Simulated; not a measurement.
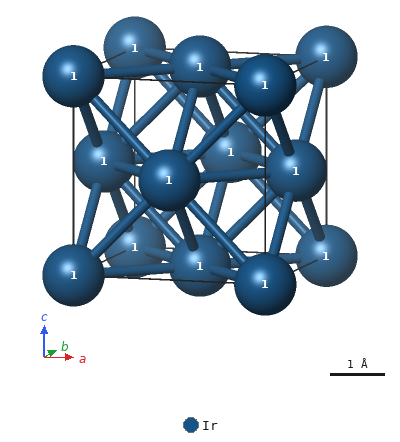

**Figure 1.** The structure as given in the input (ball-and-stick view of the cell 4 times as large as that of the calculation, set on its symmetry axes, seen at an oblique angle; atoms are numbered from 1 in the order of the input). Near neighbours in the crystal (not all of them lie inside the picture): Ir has 12 Ir at 2.68 Å.

## Geometry relaxation of Ir

System: Ir (Fm-3m, 1 atom in the cell).
Method: DFT LDA, scalar-relativistic, plane waves, PAW, no spin polarisation.

The structure derives from an entry of the Crystallography Open Database. It belongs to a series of runs on one base structure; here: relaxed at 18 GPa. Figures and captions count atoms from 1; the log counts them from 0 in places.

**Input**
```yaml
crystal:
  lattice:
    - [0.0, 1.8958263507, 1.8958263507]
    - [1.8958263507, 0.0, 1.8958263507]
    - [1.8958263507, 1.8958263507, 0.0]
  atoms:
    - { symbol: Ir, position: [0.0, 0.0, 0.0] }
basis:
  ecutwfc: 420
kpoints:
  mp_grid: { grid: [20, 20, 20] }
hamiltonian:
  xc: lda
scf:
  occupations: { method: fermi_dirac, width: 0.15 }
output:
  forces: true
  stress: true
  eigenvalues: true
relax:
  adjacent_minimum: "off"
  f_tol: 0.001
  max_steps: 60
  cell: { stress_tol: 0.02, p_target: 18.0 }
```

Hardware: 1 thread of Intel Xeon (Granite Rapids), 32 GiB of memory available, shared host.

Command:
```bash
dft run input.yaml --threads 1 --pin off --max-ram 3072MiB --backend cpu --events-out ev --progress --plain --runs-dir out
```

**Log**
```
Engine: dft, x86_64-unknown-linux-gnu
Pseudopotentials: kind: paw
Pseudopotential: Ir, paw, valence charge 17, recommended cutoff 420 eV (normal), Ir.paw
Functional definition: SPW92
  exchange = slater_x
  correlation = pw_c
Crystal: 1 atoms, lattice volume = 13.628 Å³
Basis set: ecut = 420 eV, 283 PW (Γ)
Bands: 13, of which v1, the nominal top of the filled ones, is band 9 counted from 1 (8 counted from 0)
Symmetry: 48 space group operations
Space group: Fm-3m (ITA 225), of the structure as read, at distance tolerance 2.4e-5 Å
k-points: 256 of 8000
Non-local potential: Ir, projectors of the file, l = 0: 3, l = 1: 2, l = 2: 2, l = 3: 1
PAW form: soft (Blöchl's): semilocal exchange-correlation on the pseudo side does not see the compensation charge
PAW frozen core: Ir, regenerated for the run's functional, and the local potential with it (the file was generated under x = pbe(κ = 0.804, μ = 0.2195149727645171), c = pbe(β = 0.06672455060314922))
PAW one-centre angular grid: Ir, 590 points (default); XC on 64 Gauss nodes
Initial density: superposition of atomic densities (neutral atoms: chi_scale 0, normalization atom), corrected by the library's trained network
Initial wavefunctions: pseudopotential atomic-orbital guess
Functional: x = slater, c = lda
SCF iter   1: F=—  HF=-11663.422464 eV  |F-HF|=—  |Δ(HF+E_count)|=         —  Δρ=6.44e-3  dr2=1.07e-3  ethr=1.77e-3  ⟨swp⟩=5.0  Hψ=16315  notcnv=0
preconditioner: auto → none  [metal: Δε(μ)=0.020 eV  Ē_g=14.692 eV  σ=0.150 eV  W_gap=0.03  n_scr=0 (ndim 8)  ℏωp=30.2 eV  f_vac=0.000  D(μ)=0.82/eV (n_scr^D=8)]
SCF iter   2: F=—  HF=-11663.422424 eV  |F-HF|=—  |Δ(HF+E_count)|=   4.01e-5  Δρ=3.19e-3  dr2=2.31e-4  ethr=6.32e-6  ⟨swp⟩=2.0  Hψ=6123  notcnv=0
SCF iter   3: F=—  HF=-11663.422507 eV  |F-HF|=—  |Δ(HF+E_count)|=   8.27e-5  Δρ=5.14e-4  dr2=3.00e-5  ethr=1.36e-6  ⟨swp⟩=2.2  Hψ=4463  notcnv=0
SCF iter   4: F=—  HF=-11663.422494 eV  |F-HF|=—  |Δ(HF+E_count)|=   1.32e-5  Δρ=1.09e-4  dr2=6.32e-7  ethr=1.77e-7  ⟨swp⟩=2.3  Hψ=4673  notcnv=0
iter 5 did not close the SCF: its close was put off for the readings that it lacked (scf_convergence_deferred on its scf_iter line)
SCF iter   5: F=-11663.422494 eV  HF=-11663.422494 eV  |F-HF|=5.14e-9  |Δ(HF+E_count)|=   9.88e-8  Δρ=2.13e-5  dr2=1.21e-8  ethr=3.72e-9  ⟨swp⟩=2.4  Hψ=4326  notcnv=0
SCF iter   6: F=-11663.422494 eV  HF=-11663.422494 eV  |F-HF|=1.71e-10  |Δ(HF+E_count)|=   5.76e-9  Δρ=1.82e-6  dr2=2.72e-10  ethr=7.13e-11  ⟨swp⟩=2.0  Hψ=9966  notcnv=0
SCF 1 converged in 6 iterations: F = -11663.422494 eV  dr2 = 2.72e-10
  greatest PAW one-centre occupation: 1.000 electrons in one spin orbital (limit 2), on the Ir atom at site 0 (counted from 0), in its partial waves of l = 0
relax step   1: F+E_penalty+E_count = -11663.42249378 eV  Δ(F+E_penalty+E_count) = +0.000e0 eV  max|allowed force component| = 0.000e0 eV/Å  Δτ_max = 0.0000 Å  P = +7.000 GPa  Ω = 13.628 Å³  (6 SCF iters, dr2 threshold 1.00e-7 eV, accepted)
Crystal: 1 atoms, lattice volume = 12.704 Å³
Basis set: ecut = 420 eV, 259 PW (Γ)
Initial density: handed on by an earlier stage of this run
Initial wavefunctions: those handed on with the density
iter 1 solved again at ethr=1.85e-6 eV; its pass at ethr=3.10e-3 eV (dr2=3.15e-4 eV) is discarded
SCF iter   1: F=—  HF=-11663.284508 eV  |F-HF|=—  |Δ(HF+E_count)|=         —  Δρ=2.90e-3  dr2=3.09e-4  ethr=1.85e-6  ⟨swp⟩=1.3  Hψ=24641  notcnv=0
preconditioner: auto → none  [metal: Δε(μ)=0.007 eV  Ē_g=15.596 eV  σ=0.150 eV  W_gap=0.01  n_scr=0 (ndim 8)  ℏωp=31.3 eV  f_vac=0.000  D(μ)=0.70/eV (n_scr^D=8)]
SCF iter   2: F=—  HF=-11663.284691 eV  |F-HF|=—  |Δ(HF+E_count)|=   1.82e-4  Δρ=1.40e-3  dr2=5.81e-5  ethr=1.82e-6  ⟨swp⟩=1.4  Hψ=3849  notcnv=0
SCF iter   3: F=—  HF=-11663.284764 eV  |F-HF|=—  |Δ(HF+E_count)|=   7.32e-5  Δρ=2.66e-4  dr2=7.31e-6  ethr=3.42e-7  ⟨swp⟩=2.1  Hψ=5233  notcnv=0
SCF iter   4: F=-11663.284762 eV  HF=-11663.284762 eV  |F-HF|=6.34e-9  |Δ(HF+E_count)|=   2.13e-6  Δρ=2.20e-5  dr2=1.84e-8  ethr=5.88e-10  ⟨swp⟩=3.3  Hψ=14225  notcnv=0
SCF 2 converged in 4 iterations: F = -11663.284762 eV  dr2 = 1.84e-8
relax step   2: F+E_penalty+E_count = -11663.28476175 eV  Δ(F+E_penalty+E_count) = +1.377e-1 eV  max|allowed force component| = 0.000e0 eV/Å  Δτ_max = 0.0000 Å  P = +43.302 GPa  Ω = 12.704 Å³  energy of the carried Pulay correction = +2.815e-4 eV  (4 SCF iters, dr2 threshold 1.00e-7 eV, rejected (line search))
Crystal: 1 atoms, lattice volume = 13.334 Å³
iter 1 solved again at ethr=7.39e-7 eV; its pass at ethr=3.10e-3 eV (dr2=1.26e-4 eV) is discarded
SCF iter   1: F=—  HF=-11663.400637 eV  |F-HF|=—  |Δ(HF+E_count)|=         —  Δρ=1.99e-3  dr2=1.47e-4  ethr=7.39e-7  ⟨swp⟩=2.3  Hψ=24428  notcnv=0
preconditioner: auto → none  [metal: Δε(μ)=0.021 eV  Ē_g=14.966 eV  σ=0.150 eV  W_gap=0.03  n_scr=0 (ndim 8)  ℏωp=30.5 eV  f_vac=0.000  D(μ)=0.78/eV (n_scr^D=8)]
SCF iter   2: F=—  HF=-11663.400731 eV  |F-HF|=—  |Δ(HF+E_count)|=   9.40e-5  Δρ=9.66e-4  dr2=3.02e-5  ethr=7.39e-7  ⟨swp⟩=1.0  Hψ=3340  notcnv=0
SCF iter   3: F=—  HF=-11663.400769 eV  |F-HF|=—  |Δ(HF+E_count)|=   3.80e-5  Δρ=2.11e-4  dr2=5.33e-6  ethr=1.78e-7  ⟨swp⟩=2.4  Hψ=5166  notcnv=0
SCF iter   4: F=—  HF=-11663.400768 eV  |F-HF|=—  |Δ(HF+E_count)|=   1.18e-6  Δρ=1.83e-5  dr2=1.32e-8  ethr=3.14e-8  ⟨swp⟩=2.3  Hψ=4889  notcnv=0
SCF iter   5: F=—  HF=-11663.400768 eV  |F-HF|=—  |Δ(HF+E_count)|=   4.31e-7  Δρ=4.52e-6  dr2=2.52e-9  ethr=7.78e-11  ⟨swp⟩=2.0  Hψ=5593  notcnv=0
SCF iter   6: F=—  HF=-11663.400768 eV  |F-HF|=—  |Δ(HF+E_count)|=  9.20e-10  Δρ=4.85e-7  dr2=2.31e-11  ethr=1.48e-11  ⟨swp⟩=2.2  Hψ=4653  notcnv=0
SCF iter   7: F=-11663.400768 eV  HF=-11663.400768 eV  |F-HF|=9.09e-12  |Δ(HF+E_count)|=  1.82e-12  Δρ=1.82e-8  dr2=3.58e-14  ethr=1.00e-12  ⟨swp⟩=5.0  Hψ=12314  notcnv=0
SCF 3 converged in 7 iterations: F = -11663.400768 eV  dr2 = 3.58e-14
relax step   3: F+E_penalty+E_count = -11663.40076750 eV  Δ(F+E_penalty+E_count) = +2.173e-2 eV  max|allowed force component| = 0.000e0 eV/Å  Δτ_max = 0.0000 Å  P = +17.015 GPa  Ω = 13.334 Å³  energy of the carried Pulay correction = +8.743e-5 eV  (7 SCF iters, accepted)
Crystal: 1 atoms, lattice volume = 13.306 Å³
iter 1 solved again at ethr=2.12e-9 eV; its pass at ethr=3.10e-3 eV (dr2=3.61e-7 eV) is discarded
SCF iter   1: F=—  HF=-11663.397690 eV  |F-HF|=—  |Δ(HF+E_count)|=         —  Δρ=8.86e-5  dr2=3.41e-7  ethr=2.12e-9  ⟨swp⟩=3.3  Hψ=23115  notcnv=0
preconditioner: auto → none  [metal: Δε(μ)=0.021 eV  Ē_g=14.993 eV  σ=0.150 eV  W_gap=0.03  n_scr=0 (ndim 8)  ℏωp=30.5 eV  f_vac=0.000  D(μ)=0.77/eV (n_scr^D=8)]
SCF iter   2: F=-11663.397691 eV  HF=-11663.397691 eV  |F-HF|=6.11e-8  |Δ(HF+E_count)|=   1.35e-7  Δρ=4.23e-5  dr2=5.76e-8  ethr=5.88e-10  ⟨swp⟩=2.3  Hψ=11150  notcnv=0
SCF 4 converged in 2 iterations: F = -11663.397691 eV  dr2 = 5.76e-8
relax step   4: F+E_penalty+E_count = -11663.39769065 eV  Δ(F+E_penalty+E_count) = +3.077e-3 eV  max|allowed force component| = 0.000e0 eV/Å  Δτ_max = 0.0000 Å  P = +18.047 GPa  Ω = 13.306 Å³  energy of the carried Pulay correction = +9.592e-5 eV  (2 SCF iters, dr2 threshold 1.00e-7 eV, accepted)
Crystal: 1 atoms, lattice volume = 13.307 Å³
iter 1 solved again at ethr=2.73e-10 eV; its pass at ethr=3.10e-3 eV (dr2=4.63e-8 eV) is discarded
SCF iter   1: F=—  HF=-11663.397834 eV  |F-HF|=—  |Δ(HF+E_count)|=         —  Δρ=3.85e-5  dr2=4.82e-8  ethr=2.73e-10  ⟨swp⟩=2.4  Hψ=20107  notcnv=0
preconditioner: auto → none  [metal: Δε(μ)=0.021 eV  Ē_g=14.991 eV  σ=0.150 eV  W_gap=0.03  n_scr=0 (ndim 8)  ℏωp=30.5 eV  f_vac=0.000  D(μ)=0.77/eV (n_scr^D=8)]
SCF iter   2: F=—  HF=-11663.397834 eV  |F-HF|=—  |Δ(HF+E_count)|=   3.84e-8  Δρ=1.83e-5  dr2=1.07e-8  ethr=2.73e-10  ⟨swp⟩=1.0  Hψ=3328  notcnv=0
SCF iter   3: F=-11663.397834 eV  HF=-11663.397834 eV  |F-HF|=2.58e-10  |Δ(HF+E_count)|=   1.40e-8  Δρ=1.77e-6  dr2=3.59e-10  ethr=3.21e-11  ⟨swp⟩=4.0  Hψ=9328  notcnv=0
SCF 5 converged in 3 iterations: F = -11663.397834 eV  dr2 = 3.59e-10
relax step   5: F+E_penalty+E_count = -11663.39783362 eV  Δ(F+E_penalty+E_count) = -1.430e-4 eV  max|allowed force component| = 0.000e0 eV/Å  Δτ_max = 0.0000 Å  P = +17.999 GPa  Ω = 13.307 Å³  energy of the carried Pulay correction = +9.554e-5 eV  (3 SCF iters, dr2 threshold 5.46e-9 eV, accepted)
Initial wavefunctions: pseudopotential atomic-orbital guess (no wavefunctions were taken with the density)
iter 1 solved again at ethr=2.90e-8 eV; its pass at ethr=3.10e-3 eV (dr2=4.92e-6 eV) is discarded
SCF iter   1: F=—  HF=-11663.397720 eV  |F-HF|=—  |Δ(HF+E_count)|=         —  Δρ=6.11e-5  dr2=8.52e-8  ethr=2.90e-8  ⟨swp⟩=3.0  Hψ=25454  notcnv=0
SCF iter   2: F=—  HF=-11663.397720 eV  |F-HF|=—  |Δ(HF+E_count)|=   3.50e-7  Δρ=2.80e-5  dr2=1.53e-8  ethr=5.01e-10  ⟨swp⟩=2.1  Hψ=5544  notcnv=0
SCF iter   3: F=—  HF=-11663.397720 eV  |F-HF|=—  |Δ(HF+E_count)|=   3.61e-9  Δρ=4.38e-6  dr2=9.44e-10  ethr=9.03e-11  ⟨swp⟩=2.0  Hψ=3584  notcnv=0
SCF iter   4: F=—  HF=-11663.397720 eV  |F-HF|=—  |Δ(HF+E_count)|=  2.53e-10  Δρ=8.47e-7  dr2=1.86e-11  ethr=5.55e-12  ⟨swp⟩=2.0  Hψ=5536  notcnv=0
SCF iter   5: F=-11663.397720 eV  HF=-11663.397720 eV  |F-HF|=3.64e-12  |Δ(HF+E_count)|=  7.28e-12  Δρ=4.04e-8  dr2=6.56e-14  ethr=1.00e-12  ⟨swp⟩=4.2  Hψ=11068  notcnv=0
SCF 6 converged in 5 iterations: F = -11663.397720 eV  dr2 = 6.56e-14
relax step   6: F+E_penalty+E_count = -11663.39771989 eV  Δ(F+E_penalty+E_count) = +1.137e-4 eV  max|allowed force component| = 0.000e0 eV/Å  Δτ_max = 0.0000 Å  P = +18.015 GPa  Ω = 13.307 Å³  stress off target by 1.54e-2 GPa  SCF on the basis re-selected at this cell (its energy is not comparable with the rows above)  (5 SCF iters)
```

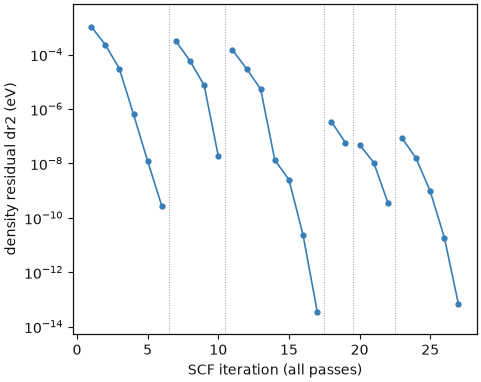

**Figure 2.** Convergence of the self-consistent field: density residual dr2 against the SCF iteration. The dotted lines part the SCF passes of the relaxation: geometry steps, rejected trials and re-solves on a re-selected basis. The 6 passes take 2 to 7 iterations each, 27 in all.

```
basis re-selected at this cell: Δ(F+E_penalty+E_count) = +1.137e-4 eV, ΔP = +0.017 GPa vs the last step (what re-selecting the basis moved, of the pressure what is left beyond the Pulay correction that the steps carried, after the strain that the cell walked since its last selection, with what the two solves' SCF thresholds leave and, on support functions, any second-order correction that the steps lacked; it is no measure of the basis error at this ecutwfc). This SCF's stress stands 1.54e-2 GPa from its target on what of the cell is left free (relax.cell.stress_tol is 2.00e-2 GPa) and its largest allowed force component is 0.00e0 eV/Å (relax.f_tol is 1.00e-3 eV/Å): within both
SCF converged after 5 iterations
Free energy (F): -11663.397720 eV
Harris-Foulkes:  -11663.397720 eV  (|F-HF|=3.64e-12)
Internal energy: -11663.337941 eV  (E = F + TS)
E sigma→0 (E₀):  -11663.367830 eV
Entropy (-TS):   -0.059779 eV (-59.779 meV/atom)
Fermi energy:    27.471608 eV
--- Per-component energies (eV) ---
  E_band       = -58.859984
  E_kinetic    = 626.817857
  E_local      = -1000.817709  (includes V_loc(G=0)·N_el)
  E_nonlocal   = 80.003524
  E_hartree    = 387.715826
  E_xc         = -267.808159
  E_vxc        = -301.689516  (∫ρ·V_xc dr)
  E_paw        = -8953.577450  (= ΣΔE_a)
  E_vpaw       = -238.605836  (= ΣTr[D̂ρ^β])
  E_aug_tail   = 0.000049  (compensation charges beyond the density's cutoff)
  E_ewald      = -2536.083482
  E_core_change = 0.411602  (= ΣΔE_core)
  E_smearing   = -0.059779  (= −TS)
  E_closure    = -0.000000  (closes the sum)
  Σ components = -11663.397720   (vs F -11663.397720, Δ=0.00e0)
--- Forces (eV/Å), atoms counted from 1 ---
  atom   1  Ir     0.00000000    -0.00000000     0.00000000
  max |Σ_I F_I| component: 1.89e-31 eV/Å
--- Stress (GPa, compression-positive) ---
       18.015364      -0.000000      -0.000000
       -0.000000      18.015364      -0.000000
       -0.000000      -0.000000      18.015364
  P = ⅓ Tr σ = 18.0154 GPa (180.154 kbar)
--- Band table (eV; the first three rows and the last of 256) ---
  k-point 0: bands = ["-65.6256", "-21.9615", "-21.9615", "-21.9615", "15.6946", "23.2185", "23.2185", "23.2185", "26.2133", "26.2133", "40.9617", "46.7674", "46.7674"]
  k-point 1: bands = ["-65.6235", "-21.9868", "-21.9649", "-21.9649", "15.8150", "23.1510", "23.2717", "23.2717", "26.1758", "26.1758", "41.1758", "46.2237", "46.9716"]
  k-point 2: bands = ["-65.6173", "-22.0598", "-21.9747", "-21.9747", "16.1651", "22.9736", "23.4153", "23.4153", "26.0872", "26.0872", "41.7754", "45.0620", "47.5706"]
  k-point 255: bands = ["-65.5086", "-22.6112", "-22.6112", "-22.3353", "20.6471", "22.1773", "22.1773", "25.4904", "29.1810", "36.1377", "36.9862", "36.9862", "41.5545"]
--- Relaxed structure (5 steps of the walk, 4 accepted, 1 SCFs on fresh bases) ---
  F+E_penalty+E_count = -11663.39771989 eV   max|allowed force component| = 0.000e0 eV/Å   (the final SCF, on the basis selected at the relaxed cell)
  cell:  # Å, volume = 13.3072 Å³
    - [-1.0190744065791183e-34, 1.8808422904146938, 1.8808422904146938]
    - [1.8808422904146938, -2.547686016447795e-34, 1.8808422904146938]
    - [1.8808422904146938, 1.8808422904146938, -1.5286116098686772e-34]
  atoms:
    - { symbol: Ir, position: [0.0, 0.0, 0.0] }
```

**Trajectory as extended XYZ (Å, eV, eV/Å), 6 frames, from step=1 to step=6**
```
1
Lattice="0.0000 1.8958 1.8958 1.8958 0.0000 1.8958 1.8958 1.8958 0.0000" Properties=species:S:1:pos:R:3:forces:R:3 step=1 energy=-11663.42249 pressure_GPa=7.00
Ir    0.0000    0.0000    0.0000    0.0000   0.0000   0.0000
1
Lattice="0.0000 1.8520 1.8520 1.8520 0.0000 1.8520 1.8520 1.8520 0.0000" Properties=species:S:1:pos:R:3:forces:R:3 step=2 energy=-11663.28476 pressure_GPa=43.30 accepted=F
Ir    0.0000    0.0000    0.0000    0.0000   0.0000   0.0000
1
Lattice="0.0000 1.8821 1.8821 1.8821 0.0000 1.8821 1.8821 1.8821 0.0000" Properties=species:S:1:pos:R:3:forces:R:3 step=3 energy=-11663.40077 pressure_GPa=17.01
Ir    0.0000    0.0000    0.0000    0.0000   0.0000   0.0000
1
Lattice="0.0000 1.8808 1.8808 1.8808 0.0000 1.8808 1.8808 1.8808 0.0000" Properties=species:S:1:pos:R:3:forces:R:3 step=4 energy=-11663.39769 pressure_GPa=18.05
Ir    0.0000    0.0000    0.0000    0.0000   0.0000   0.0000
1
Lattice="0.0000 1.8808 1.8808 1.8808 0.0000 1.8808 1.8808 1.8808 0.0000" Properties=species:S:1:pos:R:3:forces:R:3 step=5 energy=-11663.39783 pressure_GPa=18.00
Ir    0.0000    0.0000    0.0000    0.0000   0.0000   0.0000
1
Lattice="0.0000 1.8808 1.8808 1.8808 0.0000 1.8808 1.8808 1.8808 0.0000" Properties=species:S:1:pos:R:3:forces:R:3 step=6 energy=-11663.39772 pressure_GPa=18.02
Ir    0.0000    0.0000    0.0000    0.0000   0.0000   0.0000
```

**Results in brief**

```json
{"quantity": "outcome", "value": "converged"}
{"quantity": "space group (tolerance 0.01 Å)", "value": "Fm-3m (225)"}
{"quantity": "electrons treated", "value": "17"}
{"quantity": "free energy", "value": "−11663.3977 eV"}
{"quantity": "Fermi energy", "value": "27.472 eV"}
{"quantity": "gap on the k-point mesh", "value": "none (metallic)"}
{"quantity": "pressure", "value": "18.02 GPa"}
{"quantity": "final volume", "value": "13.31 Å³"}
{"quantity": "largest force (length of the vector) at the end", "value": "under 0.001 eV/Å"}
{"quantity": "final cell", "value": "a = 2.660 Å, b = 2.660 Å, c = 2.660 Å, α = 60.00°, β = 60.00°, γ = 60.00°"}
{"quantity": "wall time", "value": "7.9 s"}
{"quantity": "peak memory", "value": "0.37 GiB"}
```

Results for this metal are sensitive to the k-point mesh. Spin–orbit coupling is left out, which matters for Ir. The cell was relaxed to the target pressure of the input; what is minimised is then the enthalpy E + pV.
